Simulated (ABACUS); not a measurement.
# Band-structure run of La

La (P6₃/mmc, 2 atoms in the cell), computed with Kohn-Sham DFT of a periodic cell, TASK, SG15 ONCV 1.2 PBE, no spin polarisation (ABACUS 3.10.1).

The structure derives from an entry of the Crystallography Open Database. It belongs to a series of runs on one base structure; here: bands on the converged density.

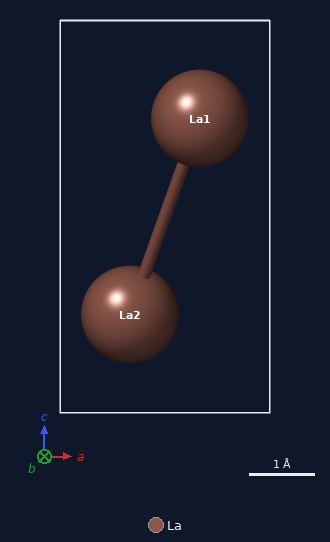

**Figure 1.** The input geometry (ball-and-stick view of the cell of the calculation, along the b axis; atoms are numbered from 1 in the order of the input).

The input
```
INPUT_PARAMETERS
suffix              La
calculation         nscf
basis_type          pw
pseudo_dir          ./
symmetry            -1
dft_functional      MGGA_X_TASK+LDA_C_PW
ecutwfc             128.0
pseudo_rcut         10
nspin               1
nbands              21
ks_solver           dav
smearing_method     fd
smearing_sigma      0.00367493
scf_thr             1e-08
scf_nmax            100
mixing_type         broyden
mixing_beta         0.7
mixing_tau          1
init_chg            file
pw_diag_thr         1e-07
out_band            1
kpar                4
```

File STRU
```
ATOMIC_SPECIES
La 138.9055 La_ONCV_PBE-1.2.upf

LATTICE_CONSTANT
1.8897261246

LATTICE_VECTORS
3.7500000000 0.0000000000 0.0000000000
-1.8750000000 3.2475952642 0.0000000000
0.0000000000 0.0000000000 6.0700000000

ATOMIC_POSITIONS
Direct

La
0.0
2
0.6666666667 0.3333333333 0.7500000000 1 1 1
0.3333333333 0.6666666667 0.2500000000 1 1 1
```

File KPT
```
K_POINTS
12
Line
0.00000000 0.00000000 0.00000000 10 // G
0.50000000 0.00000000 0.00000000 10 // M
0.33333333 0.33333333 0.00000000 10 // K
0.00000000 0.00000000 0.00000000 10 // G
0.00000000 0.00000000 0.50000000 10 // A
0.50000000 0.00000000 0.50000000 10 // L
0.33333333 0.33333333 0.50000000 10 // H
0.00000000 0.00000000 0.50000000 1 // A
0.50000000 0.00000000 0.50000000 10 // L
0.50000000 0.00000000 0.00000000 1 // M
0.33333333 0.33333333 0.00000000 10 // K
0.33333333 0.33333333 0.50000000 1 // H
```

Run as:
```bash
OMP_NUM_THREADS=1 mpirun -np 4 abacus > log
```

Log
```
ABACUS v3.10.1

               Atomic-orbital Based Ab-initio Computation at UStc

 ------------------------------------------------------------------------------------

 READING GENERAL INFORMATION
                           global_out_dir = OUT.La/
                           global_in_card = INPUT
                               pseudo_dir = ./
                              orbital_dir =
                                    DSIZE = 4
                                    GSIZE = 1

 READING UNITCELL INFORMATION
                                    ntype = 1
                  lattice constant (Bohr) = 1.88973
              lattice constant (Angstrom) = 1

 READING ATOM TYPE 1
                               atom label = La
                      L=0, number of zeta = 1
                      L=1, number of zeta = 1
                      L=2, number of zeta = 1
             number of atom for this type = 2

                        TOTAL ATOM NUMBER = 2
DIRECT COORDINATES
    atom                   x                   y                   z     mag                  vx                  vy                  vz
taud_La1            0.6666666667        0.3333333333        0.7500000000  0.0000        0.0000000000        0.0000000000        0.0000000000
taud_La2            0.3333333333        0.6666666667        0.2500000000  0.0000        0.0000000000        0.0000000000        0.0000000000

                          Volume (Bohr^3) = 498.86
                             Volume (A^3) = 73.9233

 Lattice vectors: (Cartesian coordinate: in unit of a_0)
                +3.75                  +0                  +0
               -1.875             +3.2476                  +0
                   +0                  +0               +6.07
 Reciprocal vectors: (Cartesian coordinate: in unit of 2 pi/a_0)
            +0.266667            +0.15396                  -0
                   -0            +0.30792                  -0
                   +0                  -0           +0.164745
 The esolver type has been set to : ksdft_pw

                PAO radial cut off (Bohr) = 10

 Read in pseudopotential file is La_ONCV_PBE-1.2.upf
                     pseudopotential type = NC
          exchange-correlation functional = PBE
                 nonlocal core correction = 0
                        valence electrons = 11
                                     lmax = 3
                           number of zeta = 0
                     number of projectors = 8
                           L of projector = 0
                           L of projector = 0
                           L of projector = 1
                           L of projector = 1
                           L of projector = 2
                           L of projector = 2
                           L of projector = 3
                           L of projector = 3
 XC functional updated to : MGGA_X_TASK+LDA_C_PW
          exchange-correlation functional = MGGA_X_TASK+LDA_C_PW
     initial pseudo atomic orbital number = 0

 SETUP THE ELECTRONS NUMBER
            electron number of element La = 11
      total electron number of element La = 22
            AUTOSET number of electrons:  = 22
                           occupied bands = 11
                                   NBANDS = 21
                                   NLOCAL = 18

%%%%%%%%%%%%%%%%%%%%%%%%%%%%%%%%%%%%%%%%%%%%%%%%%%%%%%%%%%%%%%%%%%%%%%%%%%%%%%%%%%%%%%%%%%%%%%%%%%%%%%%%%%
 Warning: the number of valence electrons in pseudopotential > 3 for La: [Xe] 5d1 6s2
 Pseudopotentials with additional electrons can yield (more) accurate outcomes, but may be less efficient.
 If you're confident that your chosen pseudopotential is appropriate, you can safely ignore this warning.
%%%%%%%%%%%%%%%%%%%%%%%%%%%%%%%%%%%%%%%%%%%%%%%%%%%%%%%%%%%%%%%%%%%%%%%%%%%%%%%%%%%%%%%%%%%%%%%%%%%%%%%%%%

 SETUP THE PLANE WAVE BASIS
 energy cutoff for charge/potential (unit:Ry) = 512
            fft grid for charge/potential = [ 54, 54, 90 ]
                        fft grid division = [ 1, 1, 1 ]
        big fft grid for charge/potential = [ 54, 54, 90 ]
                                     nbxx = 262440
                                     nrxx = 262440

 SETUP PLANE WAVES FOR CHARGE/POTENTIAL
                    number of plane waves = 97763
                         number of sticks = 1777

 PARALLEL PW FOR CHARGE/POTENTIAL
     PROC   COLUMNS(POT)             PW
        1           1777          97763
 --------------- sum -------------------
        1           1777          97763
                            number of |g| = 4235
                                  max |g| = 46.3101
                                  min |g| = 0

----------- Double Check Mixing Parameters Begin ------------
mixing_type: broyden
mixing_beta: 0.7
mixing_gg0: 1
mixing_gg0_min: 0.1
mixing_ndim: 8
----------- Double Check Mixing Parameters End ------------

 SETUP K-POINTS
                                    nspin = 1
                                   nkstot = 93
K-POINTS DIRECT COORDINATES
 KPOINTS    DIRECT_X    DIRECT_Y    DIRECT_Z  WEIGHT
       1  0.00000000  0.00000000  0.00000000  1.0000
       2  0.05000000  0.00000000  0.00000000  1.0000
       3  0.10000000  0.00000000  0.00000000  1.0000
       4  0.15000000  0.00000000  0.00000000  1.0000
       5  0.20000000  0.00000000  0.00000000  1.0000
       6  0.25000000  0.00000000  0.00000000  1.0000
       7  0.30000000  0.00000000  0.00000000  1.0000
       8  0.35000000  0.00000000  0.00000000  1.0000
       9  0.40000000  0.00000000  0.00000000  1.0000
      10  0.45000000  0.00000000  0.00000000  1.0000
      11  0.50000000  0.00000000  0.00000000  1.0000
      12  0.48333333  0.03333333  0.00000000  1.0000
      13  0.46666667  0.06666667  0.00000000  1.0000
      14  0.45000000  0.10000000  0.00000000  1.0000
      15  0.43333333  0.13333333  0.00000000  1.0000
      16  0.41666666  0.16666666  0.00000000  1.0000
      17  0.40000000  0.20000000  0.00000000  1.0000
      18  0.38333333  0.23333333  0.00000000  1.0000
      19  0.36666666  0.26666666  0.00000000  1.0000
      20  0.35000000  0.30000000  0.00000000  1.0000
      21  0.33333333  0.33333333  0.00000000  1.0000
      22  0.30000000  0.30000000  0.00000000  1.0000
      23  0.26666666  0.26666666  0.00000000  1.0000
      24  0.23333333  0.23333333  0.00000000  1.0000
      25  0.20000000  0.20000000  0.00000000  1.0000
      26  0.16666666  0.16666666  0.00000000  1.0000
      27  0.13333333  0.13333333  0.00000000  1.0000
      28  0.10000000  0.10000000  0.00000000  1.0000
      29  0.06666667  0.06666667  0.00000000  1.0000
      30  0.03333333  0.03333333  0.00000000  1.0000
[... 63 further k points ...]

           k-point number in this process = 24
       minimum distributed K point number = 23

[... K-POINTS CARTESIAN COORDINATES: 24 rows ...]

[... K-POINTS DIRECT COORDINATES: 24 rows ...]

 SETUP PLANE WAVES FOR WAVE FUNCTIONS
     energy cutoff for wavefunc (unit:Ry) = 128
              fft grid for wave functions = [ 54, 54, 90 ]
                    number of plane waves = 14293
                         number of sticks = 499

 PARALLEL PW FOR WAVE FUNCTIONS
     PROC   COLUMNS(POT)             PW
        1            499          14293
 --------------- sum -------------------
        1            499          14293

 SETUP NONLOCAL PSEUDOPOTENTIALS IN PLANE WAVE BASIS
 La non-local projectors:
 projector 1 L=0
 projector 2 L=0
 projector 3 L=1
 projector 4 L=1
 projector 5 L=2
 projector 6 L=2
 projector 7 L=3
 projector 8 L=3
      TOTAL NUMBER OF NONLOCAL PROJECTORS = 64

 Init Non-Local PseudoPotential table :
 Init Non-Local-Pseudopotential done.

                                     npwx = 12224

 -------------------------------------------
 NONSELF-CONSISTENT
 -------------------------------------------
                                 init_chg = file
 try to read charge from file
 Read in the charge density: OUT.La//La-CHARGE-DENSITY.restart
 try to read kinetic energy density from file
 Read in the kinetic energy density: OUT.La//La-TAU-DENSITY.restart

 PW ALGORITHM --------------- ION=   1  ELEC=   1--------------------------------

 k(1/93) Iter steps (avg)=34 threshold=1e-07

 k(2/93) Iter steps (avg)=35 threshold=1e-07

 k(3/93) Iter steps (avg)=36 threshold=1e-07
 k(4/93) Iter steps (avg)=37 threshold=1e-07
 k(5/93) Iter steps (avg)=65 threshold=1e-07
 k(6/93) Iter steps (avg)=59 threshold=1e-07
 k(7/93) Iter steps (avg)=36 threshold=1e-07

 k(8/93) Iter steps (avg)=28 threshold=1e-07
 k(9/93) Iter steps (avg)=29 threshold=1e-07
 k(10/93) Iter steps (avg)=34 threshold=1e-07
 k(11/93) Iter steps (avg)=31 threshold=1e-07
 k(12/93) Iter steps (avg)=31 threshold=1e-07
 k(13/93) Iter steps (avg)=39 threshold=1e-07
 k(14/93) Iter steps (avg)=61 threshold=1e-07
 k(15/93) Iter steps (avg)=56 threshold=1e-07
 k(16/93) Iter steps (avg)=55 threshold=1e-07
 k(17/93) Iter steps (avg)=33 threshold=1e-07
 k(18/93) Iter steps (avg)=30 threshold=1e-07
 k(19/93) Iter steps (avg)=27 threshold=1e-07
 k(20/93) Iter steps (avg)=26 threshold=1e-07
 k(21/93) Iter steps (avg)=25 threshold=1e-07
 k(22/93) Iter steps (avg)=26 threshold=1e-07
 k(23/93) Iter steps (avg)=30 threshold=1e-07
 k(24/93) Iter steps (avg)=85 threshold=1e-07
[... levels at 24 k points of this process ...]

 Density error is 0.00000000000
                          Error Threshold = 1.00000000000e-07
----------------------------------------------------------
     Energy           Rydberg                 eV
----------------------------------------------------------
 E_KohnSham     -125.7460483269      -1710.8627582299
 E_KS(sigma->0) -125.7451518561      -1710.8505611179
 E_Harris       -125.7460483269      -1710.8627582299
 E_band         -5.2158389815        -70.9651299987
 E_one_elec     -14.3244751431       -194.8944828052
 E_Hartree      14.7431327095        200.5906112199
 E_xc           -15.1308204561       -205.8653736175
 E_Ewald        -111.0320924956      -1510.6691188033
 E_entropy(-TS) -0.0017929417        -0.0243942238
 E_descf        0.0000000000         0.0000000000
 E_exx          0.0000000000         0.0000000000
 E_Fermi        1.0659774235         14.5033668987
----------------------------------------------------------

 charge density convergence is achieved
 final etot is -1710.8627582 eV
 EFERMI = 14.503366899 eV

 STATE ENERGY(eV) AND OCCUPATIONS    NSPIN == 1
 1/24 kpoint (Cartesian) = 0.0000 0.0000 0.0000 (12215 pws)
       1       -23.4559      0.0215054
       2       -23.1221      0.0215054
       3       -5.93291      0.0215054
       4       -4.20279      0.0215054
       5       -4.20279      0.0215054
       6       -3.97171      0.0215054
       7       -3.97171      0.0215054
       8       -3.93223      0.0215054
       9        10.2977      0.0215054
      10        12.2008      0.0215054
      11        16.4056    6.45031e-19
      12        16.4056    6.45031e-19
      13        16.4629    2.05432e-19
      14        17.3005    1.08915e-26
      15        17.3005    1.08915e-26
      16        17.5268    1.17868e-28
      17        18.1696    3.07916e-34
      18        18.1696    3.07915e-34
      19        20.3431    4.06749e-53
      20        20.3431    4.06746e-53
      21        21.7006    6.57255e-65

 2/24 kpoint (Cartesian) = 0.013333 0.0076980 0.0000 (12219 pws)
       1       -23.4493      0.0215054
       2       -23.1189      0.0215054
       3       -5.91746      0.0215054
       4       -4.24295      0.0215054
       5       -4.21518      0.0215054
       6       -4.01298      0.0215054
       7       -3.97564      0.0215054
       8       -3.93781      0.0215054
       9        10.3877      0.0215054
      10        12.2804      0.0215054
      11        16.0852    3.91784e-16
      12        16.4783    1.50952e-19
      13        16.6957    1.95151e-21
      14        17.2019    7.81876e-26
      15        17.2620    2.35308e-26
      16        17.3701    2.70668e-27
      17        18.0277    5.25662e-33
      18        18.0721    2.16146e-33
      19        20.4392    5.95161e-54
      20        20.6989    3.30155e-56
      21        21.9201    8.15558e-67

 3/24 kpoint (Cartesian) = 0.026667 0.015396 0.0000 (12220 pws)
       1       -23.4299      0.0215054
       2       -23.1099      0.0215054
       3       -5.87178      0.0215054
       4       -4.35893      0.0215054
       5       -4.25015      0.0215054
       6       -4.12987      0.0215054
       7       -3.98783      0.0215054
       8       -3.95478      0.0215054
       9        10.6470      0.0215054
      10        12.5028      0.0215054
      11        15.6526    2.24057e-12
      12        16.6114    1.05335e-20
      13        16.6944    2.00367e-21
      14        16.8706    5.90522e-23
      15        17.0210    2.91733e-24
      16        17.5769    4.32779e-29
      17        17.7937    5.66872e-31
      18        17.8294    2.77592e-31
      19        20.6746    5.37313e-56
      20        21.4451    1.08908e-62
      21        22.5132    5.75763e-72

 4/24 kpoint (Cartesian) = 0.040000 0.023094 0.0000 (12178 pws)
       1       -23.3991      0.0215054
       2       -23.0961      0.0215054
       3       -5.79784      0.0215054
       4       -4.53780      0.0215054
       5       -4.30411      0.0215054
       6       -4.30227      0.0215054
       7       -4.00862      0.0215054
       8       -3.98377      0.0215054
       9        11.0444      0.0215054
      10        12.8106      0.0215054
      11        15.2187    1.31517e-08
      12        15.8466    4.62957e-14
      13        16.6147    9.85839e-21
      14        17.0487    1.67547e-24
      15        17.2765    1.76041e-26
      16        17.5237    1.25462e-28
      17        17.5447    8.23885e-29
      18        17.9147    5.03593e-32
      19        20.9583    1.84295e-58
      20        22.2453    1.22236e-69
      21        23.3452    3.41174e-79

 5/24 kpoint (Cartesian) = 0.053333 0.030792 0.0000 (12166 pws)
       1       -23.3592      0.0215054
       2       -23.0795      0.0215054
       3       -5.69900      0.0215054
       4       -4.75967      0.0215054
       5       -4.51205      0.0215054
       6       -4.36487      0.0215054
       7       -4.03691      0.0215054
       8       -4.02556      0.0215054
       9        11.5275      0.0215054
      10        13.0798      0.0215054
      11        14.9150    5.71366e-06
      12        15.0985    1.45759e-07
      13        16.3719    1.26735e-18
      14        17.2101    6.64610e-26
      15        17.3002    1.09582e-26
      16        17.5324    1.05261e-28
      17        17.6774    5.79871e-30
      18        18.3731    5.25390e-36
      19        21.2267    8.59638e-61
      20        22.8698    4.60222e-75
      21        24.1002    9.46053e-86

 6/24 kpoint (Cartesian) = 0.066667 0.038490 0.0000 (12190 pws)
       1       -23.3132      0.0215054
       2       -23.0623      0.0215054
       3       -5.58002      0.0215054
       4       -5.00026      0.0215054
       5       -4.73025      0.0215054
       6       -4.43121      0.0215054
       7       -4.08075      0.0215054
       8       -4.07009      0.0215054
       9        12.0170      0.0215054
      10        13.1455      0.0215054
      11        14.4188      0.0181583
      12        14.8696    1.41613e-05
      13        16.3020    5.12345e-18
      14        16.9185    2.26426e-23
      15        17.0810    8.78307e-25
      16        18.1329    6.41258e-34
      17        18.2034    1.56361e-34
      18        18.9368    6.67758e-41
      19        21.4467    1.05557e-62
      20        23.0015    3.30411e-76
      21        24.3533    5.98004e-88

[... levels at 18 further k points ...]

 --------------------------------------------
 !FINAL_ETOT_IS -1710.862758229854 eV
 --------------------------------------------

 Output bands in file: OUT.La/BANDS_1.dat
```

Standard output
```
ABACUS
v3.10.1

               Atomic-orbital Based Ab-initio Computation at UStc

 dft_functional readin is: MGGA_X_TASK+LDA_C_PW
 dft_functional in pseudopot file is: PBE
 Please make sure this is what you need

%%%%%%%%%%%%%%%%%%%%%%%%%%%%%%%%%%%%%%%%%%%%%%%%%%%%%%%%%%%%%%%%%%%%%%%%%%%%%%%%%%%%%%%%%%%%%%%%%%%%%%%%%
 Warning: the number of valence electrons in pseudopotential > 3 for La: [Xe] 5d1 6s2
 Pseudopotentials with additional electrons can yield (more) accurate outcomes, but may be less efficient.
 If you're confident that your chosen pseudopotential is appropriate, you can safely ignore this warning.
%%%%%%%%%%%%%%%%%%%%%%%%%%%%%%%%%%%%%%%%%%%%%%%%%%%%%%%%%%%%%%%%%%%%%%%%%%%%%%%%%%%%%%%%%%%%%%%%%%%%%%%%%

 UNIFORM GRID DIM        : 54 * 54 * 90
 UNIFORM GRID DIM(BIG)   : 54 * 54 * 90
func,idMGGA_X_TASK 707
func,idLDA_C_PW 12
 ---------------------------------------------------------
 ---------------------------------------------------------
 SPIN    KPOINTS         PROCESSORS  THREADS
 1       93              4           4
 ---------------------------------------------------------
 Use plane wave basis
 ---------------------------------------------------------
 ELEMENT NATOM       XC
 La      2
 ---------------------------------------------------------
 Initial plane wave basis and FFT box
 ---------------------------------------------------------
 -------------------------------------------
 NONSELF-CONSISTENT :
 -------------------------------------------
 START CHARGE      : file
 ITER       ETOT/eV          EDIFF/eV         DRHO         DKIN     TIME/s
 DA1     -1.71086276e+03   0.00000000e+00   0.0000e+00   0.0000e+00 245.82
```

Results in brief

- outcome: converged
- space group (tolerance 0.01 Å): P6₃/mmc (194)
- electrons treated: 22
- Fermi energy of the self-consistent step: 14.487 eV
- hardware: 4 threads of Intel Xeon (Sapphire Rapids), 16 GiB of memory available, shared host
- wall time: 4.1 min (CPU time 16 min)
- peak memory: 1.1 GiB
